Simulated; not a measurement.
# Neighbours in Se, shell by shell

Se in the cubic space group Pm3̄m, a = 2.785 Å. Cell and atoms were relaxed with PBEsol.

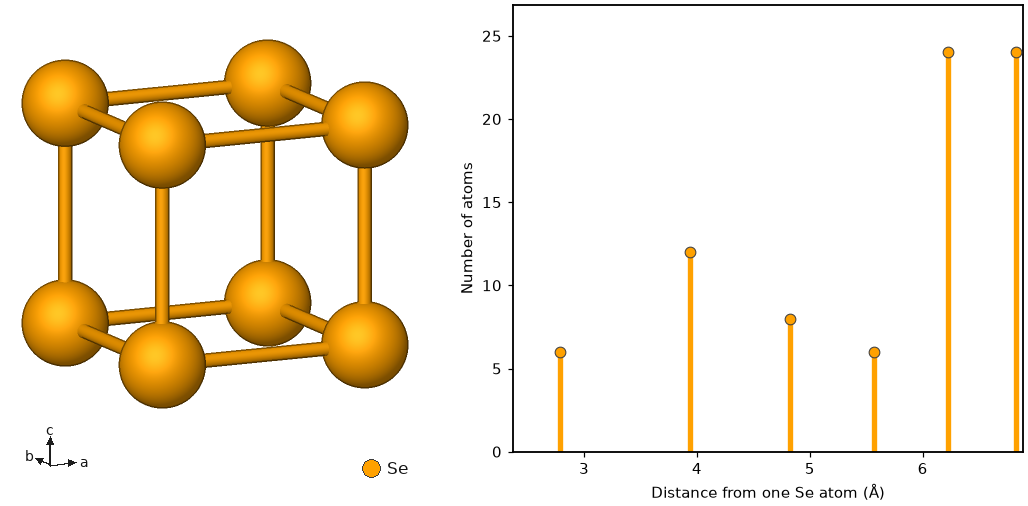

Counting outward from one Se, the atoms come in shells: 6 Se at 2.79 Å, 12 Se at 3.94 Å, 8 Se at 4.82 Å and 6 Se at 5.57 Å. These are the distances at which a pair distribution function of the crystal peaks.

| distance (Å) | element | atoms |
| --- | --- | --- |
| 2.785 | Se | 6 |
| 3.939 | Se | 12 |
| 4.825 | Se | 8 |
| 5.571 | Se | 6 |
| 6.228 | Se | 24 |
| 6.823 | Se | 24 |

Se normally takes another structure (P3₁21).

The underlying crystal structure is not the ambient form of Se, or its cell was measured under non-ambient conditions.

The run (cell relaxation, PBEsol, Se, 1 atom, k-mesh 16×16×16, cutoff 420 eV) took 2.6 s on 4 threads of Arm Neoverse V2, shared host.
